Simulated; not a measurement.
# FGeH5O2Si: a spread of methods and bases

Aim: run FGeH5O2Si under a spread of inputs, and see what each costs and gives.

The runs use an electronic-structure code, Gaussian basis; the settings change from run to run.

## (1) The geometry

An earlier PBE0-D4 in a triple-zeta def2 set relaxation fixed the geometry.

SMILES `O[SiH](F)[O][GeH3]`, 10 atoms, charge 0, spin multiplicity 1.

Atoms are counted from 1 here; the program's logs count them from 0.

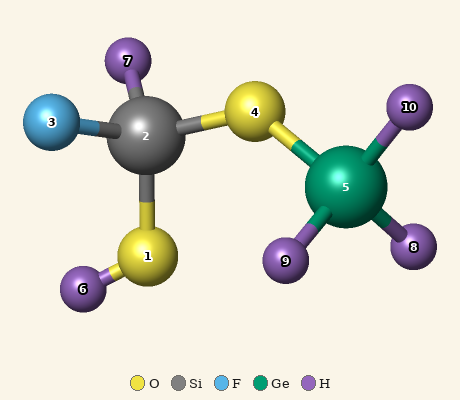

The geometry (oxygen yellow, silicon grey, fluorine blue, germanium teal, hydrogen purple); atoms are numbered from 1 in the order of the file.

As a file:

| atom | x (Å) | y (Å) | z (Å) |
| --- | --- | --- | --- |
| O1 | -1.63546 | 0.64942 | 0.56090 |
| Si2 | -0.09671 | 1.19291 | 0.61336 |
| F3 | 0.43473 | 1.03179 | 2.10928 |
| O4 | 0.77684 | 0.31672 | -0.40761 |
| Ge5 | 0.70518 | -1.37003 | -0.99086 |
| H6 | -2.23129 | 0.88330 | 1.27339 |
| H7 | 0.02562 | 2.62129 | 0.28096 |
| H8 | -0.35371 | -1.43348 | -2.09857 |
| H9 | 0.34748 | -2.28258 | 0.19046 |
| H10 | 2.11042 | -1.66035 | -1.52841 |

## (2) PBE0/cc-pVTZ-DK

Set apart from the defaults: multiplicity 3, D3(BJ) with three-body dispersion.

in.yaml

```yaml
crystal:
  periodic: [false, false, false]
  atoms:
    - {symbol: O, position_ang: [-1.635457, 0.649421, 0.560899]}
    - {symbol: Si, position_ang: [-0.096712, 1.192909, 0.613362]}
    - {symbol: F, position_ang: [0.434727, 1.031793, 2.109279]}
    - {symbol: O, position_ang: [0.776844, 0.316721, -0.407612]}
    - {symbol: Ge, position_ang: [0.705184, -1.370034, -0.990857]}
    - {symbol: H, position_ang: [-2.231286, 0.883298, 1.273387]}
    - {symbol: H, position_ang: [0.025617, 2.621295, 0.280960]}
    - {symbol: H, position_ang: [-0.353713, -1.433480, -2.098569]}
    - {symbol: H, position_ang: [0.347478, -2.282577, 0.190458]}
    - {symbol: H, position_ang: [2.110417, -1.660346, -1.528407]}
basis:
  gaussian: {orbitals: cc-pVTZ-DK}
magnetization: {spin_polarized: true, initial_magnetization: 2}
hamiltonian: {xc: {name: PBE0}, dispersion: d3bjatm}
```

Started as:

```bash
$ dft run in.yaml --threads 4 --pin off --events-out ev --progress --plain --max-ram 10444MiB
```

Output:

```text
Functional definition: PBE0
  name "PBE0"
  cite "Adamo & Barone, J. Chem. Phys. 110, 6158 (1999) doi:10.1063/1.478522"
  cite "Perdew, Burke & Ernzerhof, Phys. Rev. Lett. 77, 3865 (1996) doi:10.1103/PhysRevLett.77.3865"
  parent pbe
  parameter a = 0.25
  parameter kappa = 0.804
  parameter beta = 0.06672455060314922
  exchange = (1 - a)*pbe_x(kappa = kappa, mu = beta*pi^2/3) + a*exact_x
  correlation = pbe_c(beta = beta)
1483 factors; their error is unknown
mean field evaluation 1: about -71876.2118 eV, gradient 5.6e1 eV
mean field evaluation 2: about -71836.7191 eV, gradient 1.1e2 eV
mean field evaluation 4: about -71885.7975 eV, gradient 1.5e1 eV
mean field evaluation 8: about -71886.6358 eV, gradient 5.5e-1 eV
mean field evaluation 16: about -71886.9324 eV, gradient 1.1e-2 eV
mean field evaluation 32: about -71886.9324 eV, gradient 3.1e-5 eV
mean field -71886.93244646 eV, -2641.7960406946 hartree, gradient 1.6e-5 eV, S^2 2.008491; 6 other end points of the search recorded, 0 dependent functions left out
reference -71886.93248464 eV, -2641.7960420975 hartree; 39, 37 occupied and 198, 200 virtual orbitals, 1483 factors
Total energy: -71887.10747193 eV, -2641.8024727619 hartree
Relativity: scalar
```

Wall time 16 s (4 threads of INTEL XEON PLATINUM 8581C at 2.10GHz, shared host); peak memory 1.4 GiB.

⟨S²⟩ 2.008.

## (3) BHLYP/aug-cc-pVTZ

Options: D3(BJ) dispersion.

in.yaml, as its differences from that of step 2:

```diff
@@ -14,4 +14,3 @@
 basis:
-  gaussian: {orbitals: cc-pVTZ-DK}
-magnetization: {spin_polarized: true, initial_magnetization: 2}
-hamiltonian: {xc: {name: PBE0}, dispersion: d3bjatm}
+  gaussian: {orbitals: aug-cc-pVTZ}
+hamiltonian: {xc: {name: BHLYP}, dispersion: d3bj}
```

The command is unchanged.

Output:

```text
Functional definition: BHLYP
  name "BHLYP"
  cite "Becke, J. Chem. Phys. 98, 1372 (1993) doi:10.1063/1.464304"
  cite "Becke, Phys. Rev. A 38, 3098 (1988) doi:10.1103/PhysRevA.38.3098"
  cite "Lee, Yang & Parr, Phys. Rev. B 37, 785 (1988) doi:10.1103/PhysRevB.37.785"
  parameter a = 0.5
  exchange = (1 - a)*b88_x + a*exact_x
  correlation = lyp_c
1901 factors; their error is unknown
mean field evaluation 1: about -71285.8112 eV, gradient 7.3e1 eV
mean field evaluation 2: about -71281.0551 eV, gradient 8.9e1 eV
mean field evaluation 4: about -71293.6276 eV, gradient 4.1e0 eV
mean field evaluation 8: about -71293.6510 eV, gradient 1.7e-1 eV
mean field evaluation 16: about -71294.2461 eV, gradient 1.4e-4 eV
mean field -71294.24608481 eV, -2620.0152186410 hartree, gradient 2.9e-5 eV, S^2 0.000000; 0 other end points of the search recorded, 0 dependent functions left out
reference -71294.24630361 eV, -2620.0152266818 hartree; 38, 38 occupied and 324, 324 virtual orbitals, 1901 factors
Total energy: -71294.54306527 eV, -2620.0261324718 hartree
```

Run time: 5.5 s. Hardware: 4 threads of INTEL XEON PLATINUM 8581C at 2.10GHz, shared host; peak memory 1.2 GiB.

## (4) RPBE/def2-SVPD

Options: a grid of angular degree 23, D4 dispersion.

in.yaml, as its differences from that of step 3:

```diff
@@ -14,3 +14,4 @@
 basis:
-  gaussian: {orbitals: aug-cc-pVTZ}
-hamiltonian: {xc: {name: BHLYP}, dispersion: d3bj}
+  gaussian: {orbitals: def2-SVPD, final_grid: {core_spheres: 8, valence_spheres: 7, degree: 23}}
+hamiltonian: {xc: {name: RPBE}, dispersion: d4}
+output: {forces: true}
```

Same command.

Output, shortened:

```text
Functional definition: RPBE
  name "RPBE"
  cite "Hammer, Hansen & Nørskov, Phys. Rev. B 59, 7413 (1999) doi:10.1103/PhysRevB.59.7413"
  cite "Perdew, Burke & Ernzerhof, Phys. Rev. Lett. 77, 3865 (1996) doi:10.1103/PhysRevLett.77.3865"
[...]
1512 factors; their error is unknown
[...]
mean field -71274.02619866 eV, -2619.2721515306 hartree, gradient 5.8e-5 eV, S^2 0.000000; 0 other end points of the search recorded, 0 dependent functions left out
[...]
reference -71274.02624586 eV, -2619.2721532650 hartree; 38, 38 occupied and 133, 133 virtual orbitals, 1512 factors
Total energy: -71274.77166753 eV, -2619.2995470062 hartree
Atom 0 at    -1.635457     0.649421     0.560899 Å, force    -1.074430    -0.661332    -0.458700 eV/Å
Atom 1 at    -0.096712     1.192909     0.613362 Å, force    -0.183903     1.347992    -0.735900 eV/Å
Atom 2 at     0.434727     1.031793     2.109279 Å, force     0.722010    -0.196913     2.009095 eV/Å
Atom 3 at     0.776844     0.316721    -0.407612 Å, force     0.941309    -0.040579    -0.794346 eV/Å
Atom 4 at     0.705184    -1.370034    -0.990857 Å, force     0.004567    -0.746996    -0.280327 eV/Å
Atom 5 at    -2.231286     0.883298     1.273387 Å, force    -0.440514     0.138162     0.421521 eV/Å
Atom 6 at     0.025617     2.621295     0.280960 Å, force     0.044355     0.357312    -0.089344 eV/Å
Atom 7 at    -0.353713    -1.433480    -2.098569 Å, force    -0.179411    -0.006728    -0.179319 eV/Å
Atom 8 at     0.347478    -2.282577     0.190458 Å, force    -0.064402    -0.147944     0.195272 eV/Å
Atom 9 at     2.110417    -1.660346    -1.528407 Å, force     0.230419    -0.042974    -0.087951 eV/Å
Dipole moment:    -0.211941    -0.158280    -0.090466 e Å
```

It took 0.9 s on 4 threads of INTEL XEON PLATINUM 8581C at 2.10GHz, shared host.

Largest force 2.144 eV/Å, dipole 1.34 D.

## (5) LC-wPBE/def2-mTZVPP

Options: multiplicity 3, a grid of angular degree 11.

in.yaml, as its differences from that of step 4:

```diff
@@ -14,4 +14,5 @@
 basis:
-  gaussian: {orbitals: def2-SVPD, final_grid: {core_spheres: 8, valence_spheres: 7, degree: 23}}
-hamiltonian: {xc: {name: RPBE}, dispersion: d4}
+  gaussian: {orbitals: def2-mTZVPP, final_grid: {core_spheres: 5, valence_spheres: 4, degree: 11}}
+magnetization: {spin_polarized: true, initial_magnetization: 2}
+hamiltonian: {xc: {name: LC-wPBE}}
 output: {forces: true}
```

Same command.

Output, shortened:

```text
Functional definition: LC-wPBE
  name "LC-wPBE"
  cite "Vydrov & Scuseria, J. Chem. Phys. 125, 234109 (2006) doi:10.1063/1.2409292"
  cite "Heyd & Scuseria, J. Chem. Phys. 120, 7274 (2004) doi:10.1063/1.1668634"
  cite "Ernzerhof & Perdew, J. Chem. Phys. 109, 3313 (1998) doi:10.1063/1.476928"
  cite "Perdew, Burke & Ernzerhof, Phys. Rev. Lett. 77, 3865 (1996) doi:10.1103/PhysRevLett.77.3865"
  parent pbe
[...]
1331 factors; their error is unknown
549 factors; integrals over basis functions are off by at most 9.0e-6 eV
[...]
mean field -71274.72832979 eV, -2619.2979543739 hartree, gradient 9.7e-6 eV, S^2 2.011361; 4 other end points of the search recorded, 0 dependent functions left out
[...]
reference -71274.72832980 eV, -2619.2979543742 hartree; 39, 37 occupied and 121, 123 virtual orbitals, 1331 factors
Total energy: -71274.72832980 eV, -2619.2979543742 hartree
Atom 0 at    -1.635457     0.649421     0.560899 Å, force     0.112069     0.050243    -0.106712 eV/Å
Atom 1 at    -0.096712     1.192909     0.613362 Å, force    -1.587442     1.570697     1.470466 eV/Å
Atom 2 at     0.434727     1.031793     2.109279 Å, force     0.209207    -0.034453     0.112410 eV/Å
Atom 3 at     0.776844     0.316721    -0.407612 Å, force     1.466970     2.380184    -0.145675 eV/Å
Atom 4 at     0.705184    -1.370034    -0.990857 Å, force     1.417741    -4.222297    -0.904527 eV/Å
Atom 5 at    -2.231286     0.883298     1.273387 Å, force    -0.136209     0.012653     0.079043 eV/Å
Atom 6 at     0.025617     2.621295     0.280960 Å, force    -0.074333    -0.035464    -0.013105 eV/Å
Atom 7 at    -0.353713    -1.433480    -2.098569 Å, force    -0.474856    -0.059158    -0.178953 eV/Å
Atom 8 at     0.347478    -2.282577     0.190458 Å, force    -0.526489     0.094743    -0.167264 eV/Å
Atom 9 at     2.110417    -1.660346    -1.528407 Å, force    -0.406656     0.242852    -0.145684 eV/Å
Dipole moment:    -0.397044     0.373613     0.109951 e Å
```

Wall time 5.5 s (4 threads of INTEL XEON PLATINUM 8581C at 2.10GHz, shared host); peak memory 0.68 GiB.

Largest force 4.545 eV/Å, dipole 2.67 D, ⟨S²⟩ 2.011.

## (6) r2SCAN0/def2-TZVP

Options: charge -1, multiplicity 2.

in.yaml, as its differences from that of step 5:

```diff
@@ -14,5 +14,5 @@
 basis:
-  gaussian: {orbitals: def2-mTZVPP, final_grid: {core_spheres: 5, valence_spheres: 4, degree: 11}}
-magnetization: {spin_polarized: true, initial_magnetization: 2}
-hamiltonian: {xc: {name: LC-wPBE}}
-output: {forces: true}
+  gaussian: {orbitals: def2-TZVP}
+total_charge: -1
+magnetization: {spin_polarized: true, initial_magnetization: 1}
+hamiltonian: {xc: {name: r2SCAN0}}
```

The command is unchanged.

Output, shortened:

```text
Functional definition: r2SCAN0
  name "r2SCAN0"
  cite "Bursch, Neugebauer, Ehlert & Grimme, J. Chem. Phys. 156, 134105 (2022) doi:10.1063/5.0086040"
  cite "Furness, Kaplan, Ning, Perdew & Sun, J. Phys. Chem. Lett. 11, 8208 (2020) doi:10.1021/acs.jpclett.0c02405"
  cite "Furness, Kaplan, Ning, Perdew & Sun, J. Phys. Chem. Lett. 11, 9248 (2020) doi:10.1021/acs.jpclett.0c03077"
  parent r2scan
[...]
1347 factors; their error is unknown
[...]
mean field -71289.47471487 eV, -2619.8398740301 hartree, gradient 1.3e-5 eV, S^2 0.753856; 5 other end points of the search recorded, 0 dependent functions left out
reference -71289.47472752 eV, -2619.8398744947 hartree; 39, 38 occupied and 169, 170 virtual orbitals, 1347 factors
Total energy: -71289.47472752 eV, -2619.8398744947 hartree
```

Wall time 12 s (4 threads of INTEL XEON PLATINUM 8581C at 2.10GHz, shared host); peak memory 0.96 GiB.

⟨S²⟩ 0.754.

## (7) CAM-B3LYP/6-31G

Options: atoms shaken by 0.08 Å.

in.yaml

```yaml
crystal:
  periodic: [false, false, false]
  atoms:
    - {symbol: O, position_ang: [-1.570057, 0.833226, 0.554933]}
    - {symbol: Si, position_ang: [-0.175250, 1.184756, 0.704484]}
    - {symbol: F, position_ang: [0.593831, 0.988987, 2.273785]}
    - {symbol: O, position_ang: [0.712863, 0.287752, -0.502323]}
    - {symbol: Ge, position_ang: [0.678278, -1.237669, -0.903448]}
    - {symbol: H, position_ang: [-2.215940, 1.024735, 1.318700]}
    - {symbol: H, position_ang: [-0.019815, 2.580502, 0.271579]}
    - {symbol: H, position_ang: [-0.395862, -1.393154, -2.018471]}
    - {symbol: H, position_ang: [0.279769, -2.157707, 0.224788]}
    - {symbol: H, position_ang: [2.120200, -1.781369, -1.451444]}
basis:
  gaussian: {orbitals: 6-31G}
hamiltonian: {xc: {name: CAM-B3LYP}}
output: {forces: true}
```

The command is unchanged.

Output, shortened:

```text
Functional definition: CAM-B3LYP
  name "CAM-B3LYP"
  cite "Yanai, Tew & Handy, Chem. Phys. Lett. 393, 51 (2004) doi:10.1016/j.cplett.2004.06.011"
  cite "Iikura, Tsuneda, Yanai & Hirao, J. Chem. Phys. 115, 3540 (2001) doi:10.1063/1.1383587"
  cite "Becke, Phys. Rev. A 38, 3098 (1988) doi:10.1103/PhysRevA.38.3098"
  cite "Lee, Yang & Parr, Phys. Rev. B 37, 785 (1988) doi:10.1103/PhysRevB.37.785"
  cite "Vosko, Wilk & Nusair, Can. J. Phys. 58, 1200 (1980) doi:10.1139/p80-159"
[...]
  # Exact exchange under (alpha + beta erf(omega r))/r, Becke's under what is left of 1/r.
[...]
783 factors; integrals over basis functions are off by at most 4.2e-4 eV
334 factors; integrals over basis functions are off by at most 6.4e-6 eV
[...]
mean field -71277.18318295 eV, -2619.3881685634 hartree, gradient 7.4e-5 eV, S^2 0.000000; 0 other end points of the search recorded, 0 dependent functions left out
[...]
Atom 0 at    -1.570057     0.833226     0.554933 Å, force   -14.409921    -3.093119     2.520008 eV/Å
Atom 1 at    -0.175250     1.184756     0.704484 Å, force    15.912716     3.560263    -0.479254 eV/Å
Atom 2 at     0.593831     0.988987     2.273785 Å, force    -1.276471    -0.034199    -1.777266 eV/Å
Atom 3 at     0.712863     0.287752    -0.502323 Å, force    -0.859676     8.852248     4.483825 eV/Å
Atom 4 at     0.678278    -1.237669    -0.903448 Å, force     0.961230    -8.959943    -4.018079 eV/Å
Atom 5 at    -2.215940     1.024735     1.318700 Å, force     0.304988    -0.870337    -2.233703 eV/Å
Atom 6 at    -0.019815     2.580502     0.271579 Å, force     0.418305     0.415940     0.424618 eV/Å
Atom 7 at    -0.395862    -1.393154    -2.018471 Å, force     0.205546    -0.132992     0.025655 eV/Å
Atom 8 at     0.279769    -2.157707     0.224788 Å, force    -0.157061    -0.312887     0.637301 eV/Å
Atom 9 at     2.120200    -1.781369    -1.451444 Å, force    -1.099656     0.575025     0.416895 eV/Å
Dipole moment:    -0.633761     0.152976     0.288286 e Å
```

It took 1.4 s on 4 threads of INTEL XEON PLATINUM 8581C at 2.10GHz, shared host.

Largest force 16.313 eV/Å, dipole 3.42 D.

## (8) PBE-QIDH/cc-pVTZ

in.yaml

```yaml
crystal:
  periodic: [false, false, false]
  atoms:
    - {symbol: O, position_ang: [-1.635457, 0.649421, 0.560899]}
    - {symbol: Si, position_ang: [-0.096712, 1.192909, 0.613362]}
    - {symbol: F, position_ang: [0.434727, 1.031793, 2.109279]}
    - {symbol: O, position_ang: [0.776844, 0.316721, -0.407612]}
    - {symbol: Ge, position_ang: [0.705184, -1.370034, -0.990857]}
    - {symbol: H, position_ang: [-2.231286, 0.883298, 1.273387]}
    - {symbol: H, position_ang: [0.025617, 2.621295, 0.280960]}
    - {symbol: H, position_ang: [-0.353713, -1.433480, -2.098569]}
    - {symbol: H, position_ang: [0.347478, -2.282577, 0.190458]}
    - {symbol: H, position_ang: [2.110417, -1.660346, -1.528407]}
basis:
  gaussian: {orbitals: cc-pVTZ}
hamiltonian: {xc: {name: PBE-QIDH}}
```

Same command.

Output, shortened:

```text
Functional definition: PBE-QIDH
  name "PBE-QIDH"
  cite "Brémond, Sancho-García, Pérez-Jiménez & Adamo, J. Chem. Phys. 141, 031101 (2014) doi:10.1063/1.4890314"
  cite "Perdew, Burke & Ernzerhof, Phys. Rev. Lett. 77, 3865 (1996) doi:10.1103/PhysRevLett.77.3865"
[...]
1414 factors; integrals over basis functions are off by at most 1.1e-3 eV
[...]
mean field -71256.90202093 eV, -2618.6428496061 hartree, gradient 7.4e-6 eV, S^2 0.000000; 0 other end points of the search recorded, 0 dependent functions left out
17 core orbitals not correlated: weight in the atoms' cores, before any rotation towards them, 1.000 or more for the frozen orbitals, at most 0.000 for the correlated occupied ones
reference -71256.90203469 eV, -2618.6428501119 hartree; 21, 21 occupied and 199, 199 virtual orbitals, 1414 factors
second order -31.93472666 eV of doubles, -0.00000000 eV of singles
Total energy: -71267.54694358 eV, -2619.0340432981 hartree
```

Run time: 3.9 s. Hardware: 4 threads of INTEL XEON PLATINUM 8581C at 2.10GHz, shared host; peak memory 0.66 GiB.

## (9) HF/6-31G

This run has multiplicity 3, restricted open-shell orbitals, a grid of angular degree 23.

in.yaml, as its differences from that of step 8:

```diff
@@ -14,3 +14,5 @@
 basis:
-  gaussian: {orbitals: cc-pVTZ}
-hamiltonian: {xc: {name: PBE-QIDH}}
+  gaussian: {orbitals: 6-31G, final_grid: {core_spheres: 8, valence_spheres: 7, degree: 23}}
+magnetization: {spin_polarized: false, initial_magnetization: 2}
+hamiltonian: {xc: {name: HF}}
+output: {forces: true}
```

Same command.

Output, shortened:

```text
Functional definition: HF
  name "HF"
  cite "Fock, Z. Phys. 61, 126 (1930) doi:10.1007/BF01340294"
  parent pbe
[...]
778 factors; integrals over basis functions are off by at most 4.5e-4 eV
[...]
mean field -71178.09412594 eV, -2615.7467128834 hartree, gradient 1.4e-5 eV, S^2 2.000000; 5 other end points of the search recorded, 0 dependent functions left out
[...]
reference -71178.09412594 eV, -2615.7467128834 hartree; 39, 37 occupied and 40, 42 virtual orbitals, 778 factors
Total energy: -71178.09412594 eV, -2615.7467128834 hartree
Atom 0 at    -1.635457     0.649421     0.560899 Å, force    -1.547151     0.051788     0.897884 eV/Å
Atom 1 at    -0.096712     1.192909     0.613362 Å, force    -2.956506     5.721190     1.981370 eV/Å
Atom 2 at     0.434727     1.031793     2.109279 Å, force     1.049600    -0.394509     2.449184 eV/Å
Atom 3 at     0.776844     0.316721    -0.407612 Å, force     3.878121     2.308717    -1.992546 eV/Å
Atom 4 at     0.705184    -1.370034    -0.990857 Å, force     0.276510    -7.535964    -2.882817 eV/Å
Atom 5 at    -2.231286     0.883298     1.273387 Å, force    -0.494935    -0.512648    -0.562804 eV/Å
Atom 6 at     0.025617     2.621295     0.280960 Å, force    -0.089541     0.017138    -0.011012 eV/Å
Atom 7 at    -0.353713    -1.433480    -2.098569 Å, force     0.040505     0.170577     0.123176 eV/Å
Atom 8 at     0.347478    -2.282577     0.190458 Å, force    -0.027239     0.097848    -0.056409 eV/Å
Atom 9 at     2.110417    -1.660346    -1.528407 Å, force    -0.129363     0.075863     0.053974 eV/Å
Dipole moment:    -0.403094     0.895559     0.315385 e Å
```

It took 3.8 s on 4 threads of INTEL XEON PLATINUM 8581C at 2.10GHz, shared host.

Largest force 8.073 eV/Å, dipole 4.95 D.

## (10) PBE0/def2-SVP

This run has D4 dispersion.

in.yaml, as its differences from that of step 9:

```diff
@@ -14,5 +14,4 @@
 basis:
-  gaussian: {orbitals: 6-31G, final_grid: {core_spheres: 8, valence_spheres: 7, degree: 23}}
-magnetization: {spin_polarized: false, initial_magnetization: 2}
-hamiltonian: {xc: {name: HF}}
+  gaussian: {orbitals: def2-SVP}
+hamiltonian: {xc: {name: PBE0}, dispersion: d4}
 output: {forces: true}
```

Launched as before.

Output, shortened:

```text
Functional definition: PBE0
  name "PBE0"
  cite "Adamo & Barone, J. Chem. Phys. 110, 6158 (1999) doi:10.1063/1.478522"
  cite "Perdew, Burke & Ernzerhof, Phys. Rev. Lett. 77, 3865 (1996) doi:10.1103/PhysRevLett.77.3865"
  parent pbe
[...]
1119 factors; integrals over basis functions are off by at most 1.4e-3 eV
[...]
mean field -71260.27534482 eV, -2618.7668169728 hartree, gradient 3.1e-5 eV, S^2 0.000000; 0 other end points of the search recorded, 0 dependent functions left out
[...]
reference -71260.27537372 eV, -2618.7668180347 hartree; 38, 38 occupied and 79, 79 virtual orbitals, 1119 factors
Total energy: -71260.46058667 eV, -2618.7736244850 hartree
Atom 0 at    -1.635457     0.649421     0.560899 Å, force    -0.453080    -0.281423    -0.107532 eV/Å
Atom 1 at    -0.096712     1.192909     0.613362 Å, force    -0.202097     0.765440    -0.328940 eV/Å
Atom 2 at     0.434727     1.031793     2.109279 Å, force     0.305578    -0.125313     0.902403 eV/Å
Atom 3 at     0.776844     0.316721    -0.407612 Å, force     0.448415    -0.399728    -0.485949 eV/Å
Atom 4 at     0.705184    -1.370034    -0.990857 Å, force     0.009806    -0.036072    -0.044978 eV/Å
Atom 5 at    -2.231286     0.883298     1.273387 Å, force    -0.119187     0.025975     0.107460 eV/Å
Atom 6 at     0.025617     2.621295     0.280960 Å, force     0.022615     0.129805    -0.031255 eV/Å
Atom 7 at    -0.353713    -1.433480    -2.098569 Å, force    -0.022451    -0.019966    -0.022405 eV/Å
Atom 8 at     0.347478    -2.282577     0.190458 Å, force    -0.010818    -0.033982     0.023009 eV/Å
Atom 9 at     2.110417    -1.660346    -1.528407 Å, force     0.021218    -0.024736    -0.011812 eV/Å
Dipole moment:    -0.252708    -0.171794    -0.054292 e Å
```

Run time: 1.4 s. Hardware: 4 threads of INTEL XEON PLATINUM 8581C at 2.10GHz, shared host.

Largest force 0.961 eV/Å, dipole 1.49 D.

## (11) The runs in one table

| level | charge | multiplicity | geometry | functions | energy (eV) | time |
| --- | --- | --- | --- | --- | --- | --- |
| PBE0/cc-pVTZ-DK | 0 | 3 | relaxed | 237 | -71887.107 | 16 s |
| BHLYP/aug-cc-pVTZ | 0 | 1 | relaxed | 362 | -71294.543 | 5.5 s |
| RPBE/def2-SVPD | 0 | 1 | relaxed | 171 | -71274.772 | 0.9 s |
| LC-wPBE/def2-mTZVPP | 0 | 3 | relaxed | 160 | -71274.728 | 5.5 s |
| r2SCAN0/def2-TZVP | -1 | 2 | relaxed | 208 | -71289.475 | 12 s |
| CAM-B3LYP/6-31G | 0 | 1 | shaken | 79 | -71277.183 | 1.4 s |
| PBE-QIDH/cc-pVTZ | 0 | 1 | relaxed | 237 | -71267.547 | 3.9 s |
| HF/6-31G | 0 | 3 | relaxed | 79 | -71178.094 | 3.8 s |
| PBE0/def2-SVP | 0 | 1 | relaxed | 117 | -71260.461 | 1.4 s |

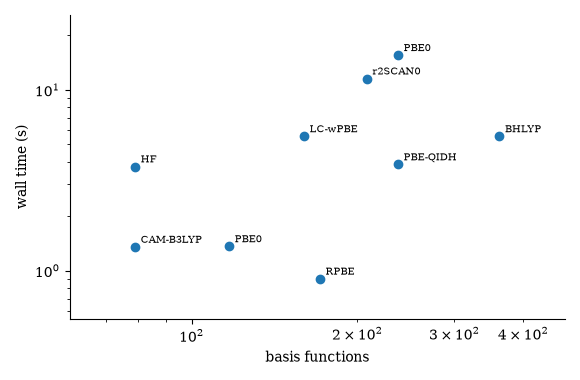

Wall time against the number of basis functions (shared host).

## (12) Summary of results

```
                                         quantity                  value
                                             runs                      9
                                         quickest  RPBE/def2-SVPD, 0.9 s
                                          slowest  PBE0/cc-pVTZ-DK, 16 s
spread of total energies, same state and geometry                34.1 eV
                  dipole, same state and geometry         1.34 to 1.49 D
```

In words: PBE0/cc-pVTZ-DK took 17 times as long as RPBE/def2-SVPD. The jobs differ in tasks and options as well as level. The totals spread over 34 eV; they can't be compared across methods or bases. At the PBE0-D4/def2-TZVP geometry and in the same state, runs without warnings or point charges leave forces up to 2.14 eV/Å (RPBE/def2-SVPD), against 16.3 eV/Å where the atoms were moved.

Hardware for the timed runs behind this: 4 threads of Intel Xeon Platinum 8581C. The machines were shared with other jobs. The program was a development build.
